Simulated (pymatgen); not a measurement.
# X-ray and neutron powder patterns of Sr₂MnRuO₆

Sr₂MnRuO₆, tetragonal, space group I4/m (No. 87), a = 5.488 Å and c = 8.393 Å (computed by DFT). The two patterns below are simulations from the same structure, for X-rays of 0.7749 Å and neutrons of 1.225 Å (without magnetic scattering). The axis d doesn’t depend on the wavelength, so lines of the same planes stand at the same place.

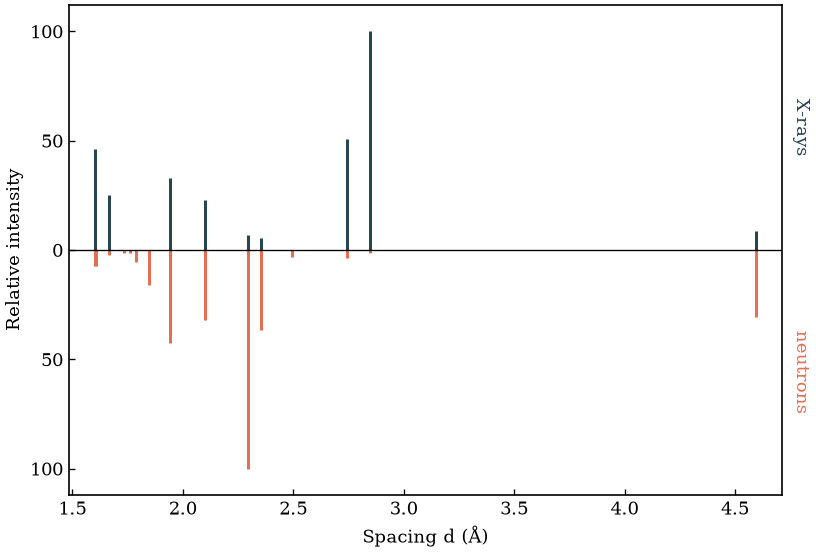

In the range that both cover, (112) (d = 2.849 Å) is the strongest line with X-rays and (202) (d = 2.296 Å) with neutrons. (202) goes from 7 % with X-rays to 100 % with neutrons. (112) goes from 100 % with X-rays to 1 % with neutrons. X-rays scatter from electrons, so Ru with 44 of them outweighs O with 8, and the atoms' scattering falls off towards small d. Neutrons scatter from nuclei, without such a fall-off, and with scattering lengths that have nothing to do with the number of electrons: 7.0 fm for Ru, 7.0 fm for Sr, −3.7 fm for Mn and 5.8 fm for O. The negative sign of Mn means a phase opposite to that of the other nuclei. Both patterns are scaled to their strongest line in the range shown; lines under about 2 % are missing. The run says nothing on whether this crystal structure is the stable one.

Run times and hardware (pymatgen, Sr2MnRuO6), all on 1 thread of Arm Neoverse V2, shared host:

| run | wall time |
| --- | --- |
| X-ray powder pattern | 1.2 s |
| neutron powder pattern | 1.2 s |
